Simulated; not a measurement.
Single-point calculation of LaBi

System: LaBi (slab, 4 atoms in the cell).
Method: DFT PBE, scalar-relativistic, plane waves, PAW, no spin polarisation.

The structure derives from an entry of the Crystallography Open Database. Figures and captions count atoms from 1; the log counts them from 0 in places.

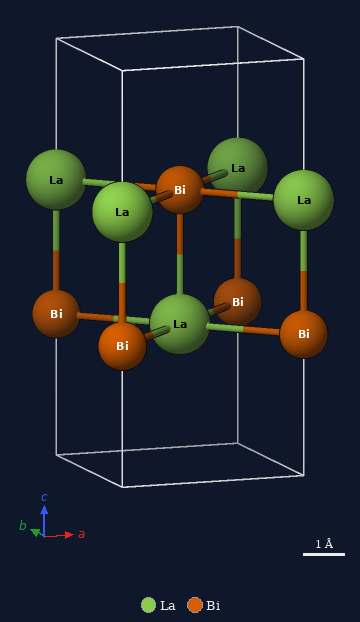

Figure 1. The input geometry (ball-and-stick view of the cell of the calculation, with the vacuum cut short, seen slightly off an axis).

## Input
```yaml
crystal:
  lattice:
    - [4.7098372728, 0.0, 0.0]
    - [0.0, 4.7098372728, 0.0]
    - [0.0, 0.0, 18.3303578739]
  atoms:
    - { symbol: La, position: [0.5, 0.5, 0.4091573144] }
    - { symbol: Bi, position: [0.0, 0.0, 0.4091573144] }
    - { symbol: La, position: [0.0, 0.0, 0.5908426856] }
    - { symbol: Bi, position: [0.5, 0.5, 0.5908426856] }
basis:
  ecutwfc: 420
kpoints:
  mp_grid: { grid: [8, 8, 1] }
hamiltonian:
  xc: pbe
scf:
  occupations: { method: gaussian, width: 0.1 }
output:
  forces: true
  stress: true
  eigenvalues: true
  write_density: true
  write_potential: true
  elf: true
  volumetric_format: npy
efield:
  axis: 3
  dipole_correction: true
```

Launched with:
```bash
dft run input.yaml --threads 1 --pin off --max-ram 2560MiB --backend cpu --events-out ev --progress --plain --runs-dir out
```

## The program's output
```
Engine: dft, aarch64-unknown-linux-gnu
Pseudopotentials: kind: paw
Pseudopotential: La, paw, valence charge 11, recommended cutoff 420 eV (normal), La.paw
Pseudopotential: Bi, paw, valence charge 15, recommended cutoff 420 eV (normal), Bi.paw
Functional definition: PBE
  parameter kappa = 0.804
  parameter beta = 0.06672455060314922
  exchange = pbe_x(kappa = kappa, mu = beta*pi^2/3)
  correlation = pbe_c(beta = beta)
Crystal: 4 atoms, lattice volume = 406.614 Å³
Basis set: ecut = 420 eV, 7965 PW (Γ), exchange–correlation on 64×64×250 points (8 copies of the dense FFT grid, shifted against one another)
Bands: 32, of which v1, the nominal top of the filled ones, is band 26 counted from 1 (25 counted from 0)
Symmetry: 8 space group operations
k-points: 15 of 64
Non-local potential: La, projectors of the file, l = 0: 3, l = 1: 2, l = 2: 2, l = 3: 3
Non-local potential: Bi, projectors of the file, l = 0: 2, l = 1: 2, l = 2: 2, l = 3: 2
PAW form: soft (Blöchl's): semilocal exchange-correlation on the pseudo side does not see the compensation charge
PAW one-centre angular grid: La, 590 points (default); XC on 64 Gauss nodes
PAW one-centre angular grid: Bi, 590 points (default); XC on 64 Gauss nodes
Initial density: superposition of atomic densities (neutral atoms: chi_scale 0, normalization atom), corrected by the library's trained network
Initial wavefunctions: pseudopotential atomic-orbital guess
Functional: x = pbe(κ = 0.804, μ = 0.2195149727645171), c = pbe(β = 0.06672455060314922)
SCF iter   1: F=—  HF=-37296.241889 eV  |F-HF|=—  |Δ(HF+E_count)|=         —  Δρ=1.23e-3  dr2=7.25e-3  ethr=1.77e-3  p=0.000 e·Å  D=3.07e-14 V/Å  ΔV_dip=-0.00 eV  dr2_dipole=1.55e-6  V_vac-E_F(+/−)=3.35/3.35 eV  ⟨swp⟩=7.6  Hψ=2228  notcnv=0
efield: sawtooth ramp at fractional position 0.9500 (placed from the atoms, in the widest stretch of the axis that holds none; the zero of the levels goes with the place), width 0.1000; the density the first Hamiltonian is built on has a dipole p = 0.000 e·Å; the dipole correction subtracts the counter field D = 3.07e-14 V/Å, which shifts the + side's vacuum level by -0.00 eV against the − side's; the planar-averaged density in the ramp window peaks in size at 5.5e-5 e/Å³
preconditioner: auto → LDOS  [insulator: Δε(μ)=0.394 eV  Ē_g=4.727 eV  σ=0.100 eV  W_gap=0.56  n_scr=58 (ndim 8)  ℏωp=7.4 eV  f_vac=0.565  D(μ)=0.44/eV (n_scr^D=2)  ε∞_Penn≈3.4  β→1.0]
SCF iter   2: F=—  HF=-37296.247967 eV  |F-HF|=—  |Δ(HF+E_count)|=   6.08e-3  Δρ=6.36e-4  dr2=3.29e-3  ethr=1.39e-5  p=-0.001 e·Å  D=-5.46e-4 V/Å  ΔV_dip=0.01 eV  dr2_dipole=2.46e-5  V_vac-E_F(+/−)=3.27/3.26 eV  ⟨swp⟩=4.1  Hψ=1193  notcnv=0  defer=15
SCF iter   3: F=—  HF=-37296.247277 eV  |F-HF|=—  |Δ(HF+E_count)|=   6.90e-4  Δρ=2.35e-4  dr2=1.36e-3  ethr=6.32e-6  p=0.001 e·Å  D=5.82e-4 V/Å  ΔV_dip=-0.01 eV  dr2_dipole=4.10e-5  V_vac-E_F(+/−)=3.32/3.33 eV  ⟨swp⟩=2.9  Hψ=1021  notcnv=0  defer=15
SCF iter   4: F=—  HF=-37296.247064 eV  |F-HF|=—  |Δ(HF+E_count)|=   2.14e-4  Δρ=9.63e-5  dr2=1.46e-4  ethr=2.61e-6  p=-0.001 e·Å  D=-2.55e-4 V/Å  ΔV_dip=0.00 eV  dr2_dipole=6.46e-6  V_vac-E_F(+/−)=3.31/3.30 eV  ⟨swp⟩=2.0  Hψ=796  notcnv=0  defer=15
SCF iter   5: F=—  HF=-37296.247045 eV  |F-HF|=—  |Δ(HF+E_count)|=   1.88e-5  Δρ=3.09e-5  dr2=9.69e-6  ethr=2.80e-7  p=0.000 e·Å  D=6.39e-6 V/Å  ΔV_dip=-0.00 eV  dr2_dipole=1.73e-11  V_vac-E_F(+/−)=3.31/3.31 eV  ⟨swp⟩=2.2  Hψ=750  notcnv=0  defer=15
SCF iter   6: F=—  HF=-37296.247082 eV  |F-HF|=—  |Δ(HF+E_count)|=   3.74e-5  Δρ=7.99e-6  dr2=1.23e-6  ethr=1.86e-8  p=-0.000 e·Å  D=-6.78e-5 V/Å  ΔV_dip=0.00 eV  dr2_dipole=5.58e-7  V_vac-E_F(+/−)=3.31/3.31 eV  ⟨swp⟩=2.3  Hψ=924  notcnv=0  defer=15
SCF iter   7: F=—  HF=-37296.247082 eV  |F-HF|=—  |Δ(HF+E_count)|=   1.53e-7  Δρ=3.60e-6  dr2=1.21e-7  ethr=2.36e-9  p=0.000 e·Å  D=1.96e-5 V/Å  ΔV_dip=-0.00 eV  dr2_dipole=4.27e-8  V_vac-E_F(+/−)=3.31/3.31 eV  ⟨swp⟩=2.0  Hψ=696  notcnv=0  defer=15
SCF iter   8: F=-37296.247082 eV  HF=-37296.247082 eV  |F-HF|=2.66e-9  |Δ(HF+E_count)|=   4.07e-8  Δρ=1.27e-6  dr2=1.08e-8  ethr=1.92e-10  p=0.000 e·Å  D=4.84e-6 V/Å  ΔV_dip=-0.00 eV  dr2_dipole=2.24e-9  V_vac-E_F(+/−)=3.31/3.31 eV  ⟨swp⟩=25.9  Hψ=4584  notcnv=0
SCF 1 converged in 8 iterations: F = -37296.247082 eV  dr2 = 1.08e-8
  greatest PAW one-centre occupation: 0.986 electrons in one spin orbital (limit 2), on the Bi atom at site 3 (counted from 0), in its partial waves of l = 2
WARN: The output density's exchange-correlation potential varies sharply where the density is thin. Do not read a vacuum level from v_tot or v_xc, or from such a field of the output density. On a cell that repeats whose density bears no net charge and no dipole along the vacuum's axis use v_es (v_loc + v_h of the components); under efield.dipole_correction with no amplitude use v_es + v_field, which holds any external_charges[].barrier, or the levels of the report's work_function block, which leave it out; under a non-zero efield.amplitude the vacuum is tilted and has no level; on a cell that repeats and bears such a dipole with no correction it is tilted too, and efield.dipole_correction with no amplitude gives each side of its ramp a level where efield: is served; in a cell that repeats whose density bears a net charge (total_charge, or a fill off its count) it is curved and has none; of a slab under crystal.periodic whose density bears no net charge use v_es, which has a level on each side, short of where the two are joined; of another it falls or rises all the way out and has none; of a slab beside external_charges read slab_vacuum_level instead, which it has where they leave it neutral. The grid or the basis barely resolves most such structure, and the values can differ between equally converged runs; as a rule a tighter scf.convergence.dr2_threshold does not remove it. Where the density itself ripples (under the LDA too) a higher basis.ecutwfc lessens it. The files hold the spikes' plane waves up to the density's cutoff. Files: v_tot_of_output_density and the like, and their columns of v_z.tsv (output.write_potential); v_xc_of_output_density and the like, and their columns of v_comp_z.tsv (output.write_potential_components). Measured: with its Gaussian average of σ = 0.25 Å subtracted twice, the exchange-correlation potential is over 0.1 eV at 364 of the grid points where the equally averaged density (valence and model cores) is under 1e-3 e/Å³, and 0.702 eV at the most among them, at an averaged density of 7.7e-8 e/Å³. See output.write_potential in the manual, Limitations
SCF converged after 8 iterations
Free energy (F): -37296.247082 eV
Harris-Foulkes:  -37296.247082 eV  (|F-HF|=2.66e-9)
Internal energy: -37296.244794 eV  (E = F + TS)
E sigma→0 (E₀):  -37296.245938 eV
Entropy (-TS):   -0.002288 eV (-0.572 meV/atom)
Fermi energy:    1.541358 eV
Dipole field:    D = -0.000040 V/Å  (p = -0.000090 e·Å, saw-weighted, corrected)
Work function:   Φ+ = 3.3134 eV   Φ− = 3.3127 eV
Levels:          The Fermi level and band energies are counted from a zero that moves with the ramp; work functions are not
--- Per-component energies (eV) ---
  E_band       = -744.480634
  E_kinetic    = 985.581991
  E_local      = -19116.031940  (includes V_loc(G=0)·N_el)
  E_nonlocal   = 1307.467393
  E_hartree    = 8679.235371
  E_xc         = -576.551229
  E_vxc        = -577.862792  (∫ρ·V_xc dr)
  E_paw        = -32161.938506  (= ΣΔE_a)
  E_vpaw       = -702.110569  (= ΣTr[D̂ρ^β])
  E_aug_tail   = -0.000876  (compensation charges beyond the density's cutoff)
  E_efield     = 0.000000  (sawtooth field / dipole correction)
  E_vefield    = 0.000000  (∫n·V_field dr)
  E_ewald      = 3585.993001
  E_smearing   = -0.002288  (= −TS)
  E_closure    = 0.000000  (closes the sum)
  Σ components = -37296.247082   (vs F -37296.247082, Δ=0.00e0)
--- Forces (eV/Å), atoms counted from 1 ---
  atom   1  La    -0.00000000     0.00000000     0.46696479
  atom   2  Bi    -0.00000000     0.00000000    -0.10720531
  atom   3  La     0.00000000     0.00000000    -0.46697660
  atom   4  Bi     0.00000000     0.00000000     0.10725361
  max |Σ_I F_I| component: 3.65e-5 eV/Å
--- Stress (GPa, compression-positive) ---
       -0.883682       0.000000      -0.000000
        0.000000      -0.883682       0.000000
       -0.000000       0.000000      -0.472027
  P = ⅓ Tr σ = -0.7465 GPa (-7.465 kbar)
--- Band table (eV; the first three rows and the last of 15) ---
  k-point 0: bands = ["-31.7320", "-31.7250", "-20.0972", "-20.0951", "-20.0917", "-20.0869", "-20.0576", "-20.0576", "-20.0533", "-20.0527", "-20.0527", "-20.0517", "-15.5414", "-15.4550", "-15.3466", "-15.3466", "-15.3121", "-15.3121", "-8.5701", "-8.3595", "-0.0631", "0.4057", "1.2347", "1.2347", "1.4748", "1.5259", "1.5259", "2.0893", "2.6036", "2.8597", "2.9058", "2.9267"]
  k-point 1: bands = ["-31.7310", "-31.7246", "-20.0999", "-20.0980", "-20.0926", "-20.0882", "-20.0578", "-20.0573", "-20.0534", "-20.0529", "-20.0525", "-20.0510", "-15.5398", "-15.4636", "-15.3579", "-15.3359", "-15.3301", "-15.3040", "-8.4915", "-8.2941", "-0.0936", "0.1989", "0.7591", "0.8908", "0.9825", "1.1894", "1.9285", "2.3374", "2.6675", "2.7981", "2.9121", "2.9213"]
  k-point 2: bands = ["-31.7286", "-31.7237", "-20.1064", "-20.1050", "-20.0948", "-20.0914", "-20.0582", "-20.0566", "-20.0549", "-20.0532", "-20.0504", "-20.0492", "-15.5383", "-15.4901", "-15.3796", "-15.3693", "-15.3096", "-15.2851", "-8.2912", "-8.1340", "-0.4913", "-0.3720", "0.1981", "0.5052", "0.5195", "0.6101", "2.4174", "2.6495", "2.7367", "2.7897", "2.9110", "2.9310"]
  k-point 14: bands = ["-31.7214", "-31.7214", "-20.0906", "-20.0906", "-20.0879", "-20.0879", "-20.0600", "-20.0600", "-20.0535", "-20.0535", "-20.0411", "-20.0411", "-15.4813", "-15.4813", "-15.4424", "-15.4424", "-15.3914", "-15.3914", "-8.2499", "-8.2499", "0.0479", "0.0479", "0.7190", "0.7190", "0.7566", "0.7566", "2.0397", "2.0397", "2.8510", "2.8510", "2.9187", "2.9187"]
```

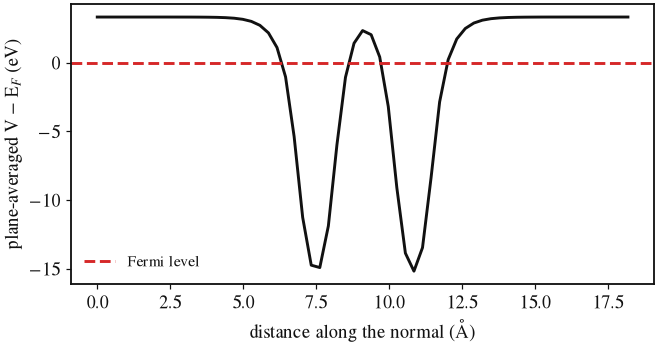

Figure 2. Plane average of the electrostatic potential energy of an electron across the cell, from the Fermi level. The vacuum level lies 3.31 eV above the Fermi level.

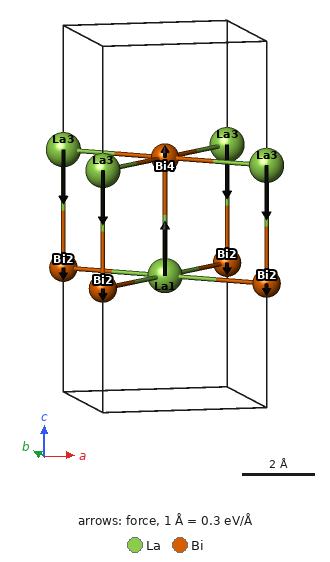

Figure 3. Forces on the atoms as black arrows (ball-and-stick view of the cell of the calculation, with the vacuum cut short, seen slightly off an axis; atoms are numbered from 1 in the order of the input). The largest act on La1, La3 (0.47 eV/Å). The geometry is not a stationary point of this energy.

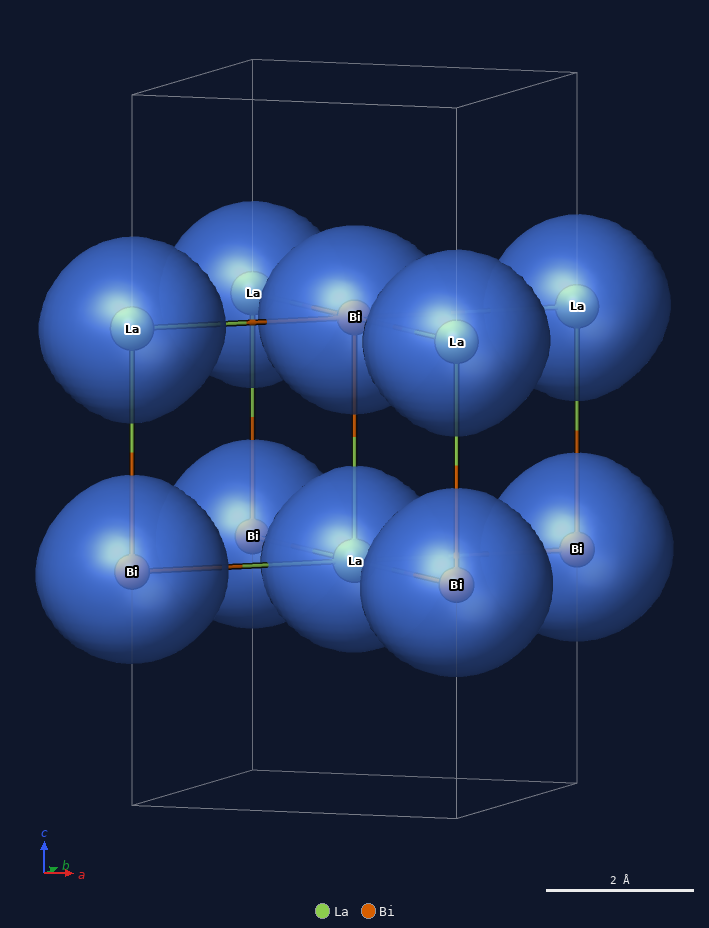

Figure 4. Isosurface of the valence pseudo-density at 0.3 e/Å³ (blue), seen slightly off an axis. Sticks mark near contacts. At this value the density breaks into separate islands; it holds about 75 % of the electrons treated as valence (semicore included). It is pinched off along the La–Bi (3.33 Å) contacts. On the grid the lowest density along these lines, outside the cores, is 0.19 e/Å³ (La–Bi, 3.33 Å). Core electrons are frozen (PAW), so the fields are smoothed inside the atomic spheres.

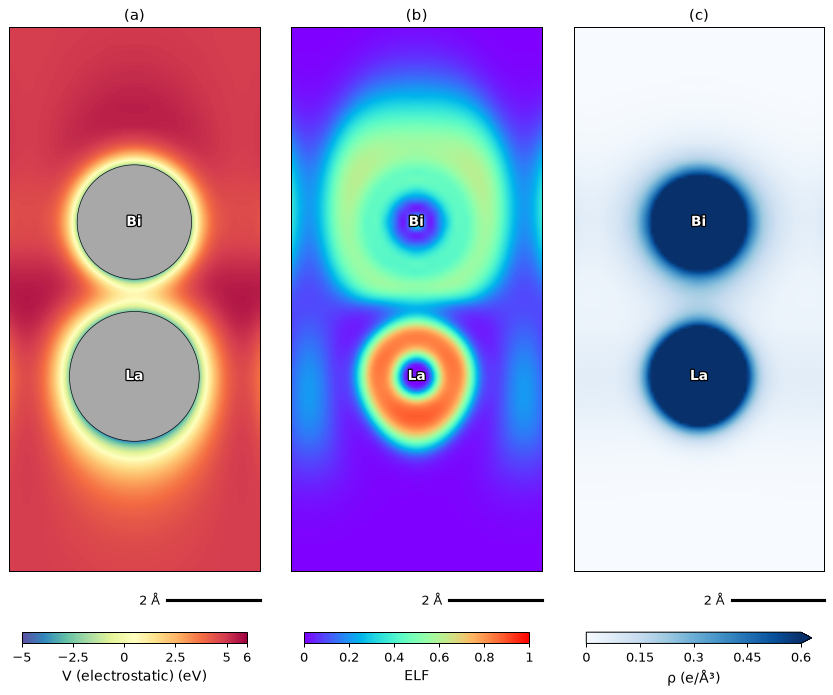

Figure 5. (a) electrostatic potential (local pseudopotential plus Hartree) felt by an electron; (b) ELF; (c) valence electron density on the (010) plane of the calculation cell, a cut from vacuum to vacuum. Grey discs, where drawn, cover atomic cores. La–Bi (3.33 Å): the density is about 0.19 e/Å³ at the midpoint; the ELF peaks at about 0.55 in the valence shell of Bi, 1.4 Å from its nucleus, and drops to about 0.25 between the two atoms (no localised pair between them). The density dies away to nearly zero in the vacuum. The strong features right at La lie inside the PAW spheres (semicore, d or f shells) and say nothing about bonding.

## Results in brief

| quantity | value |
| --- | --- |
| outcome | converged |
| electrons treated | 52 |
| free energy | −37296.2471 eV |
| work function, top face | 3.31 eV |
| work function, bottom face | 3.31 eV |
| Fermi energy | 1.541 eV |
| gap on the k-point mesh | none (metallic) |
| work function (upper face) | 3.31 eV |
| largest force (length of the vector) | 0.467 eV/Å |
| hardware | 1 thread of Arm Neoverse V2, 24 GiB of memory available, shared host |
| wall time | 22 s |
| peak memory | 0.54 GiB |

## Notes

Warnings of the run: the exchange-correlation potential is rough where the density is thin. Spin–orbit coupling is left out, which matters for Bi.
